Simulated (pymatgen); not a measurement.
# BeMo₃ seen with X-rays and with neutrons

BeMo₃ in the cubic space group Pm3̄n; a = 4.854 Å (computed by DFT). The two patterns below are simulations from the same structure, for Cu Kα₁ radiation (1.5406 Å) and neutrons of 1.909 Å (without magnetic scattering). The axis d doesn’t depend on the wavelength, so lines of the same planes stand at the same place.

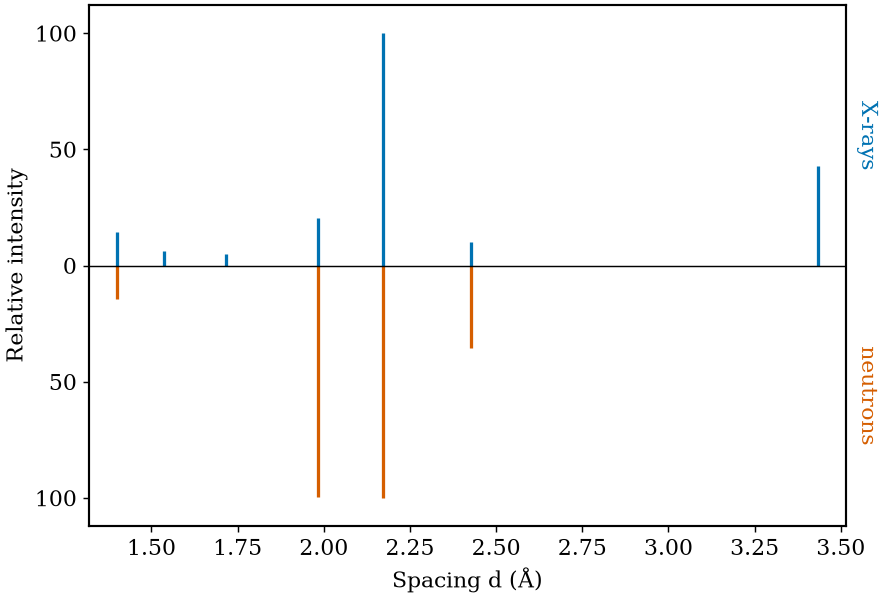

(210), at d = 2.171 Å, is the strongest line with both in the range shown. (211) goes from 20 % with X-rays to 100 % with neutrons. X-rays scatter from electrons, so Mo with 42 of them outweighs Be with 4, and the atoms' scattering falls off towards small d. Neutrons scatter from nuclei, without such a fall-off, and with scattering lengths that have nothing to do with the number of electrons: 6.7 fm for Mo and 7.8 fm for Be. The X-ray pattern was computed with B factors of 1.2 to 2.3 Å², the neutron pattern with the atoms at rest. Both patterns are scaled to their strongest line in the range shown; lines under about 2 % are missing. The run says nothing on whether this crystal structure is the stable one.

Run times and hardware (pymatgen, BeMo3), all on 1 thread of Arm Neoverse V1, shared host:

| run | wall time |
| --- | --- |
| X-ray powder pattern | 1.7 s |
| neutron powder pattern | 1.5 s |
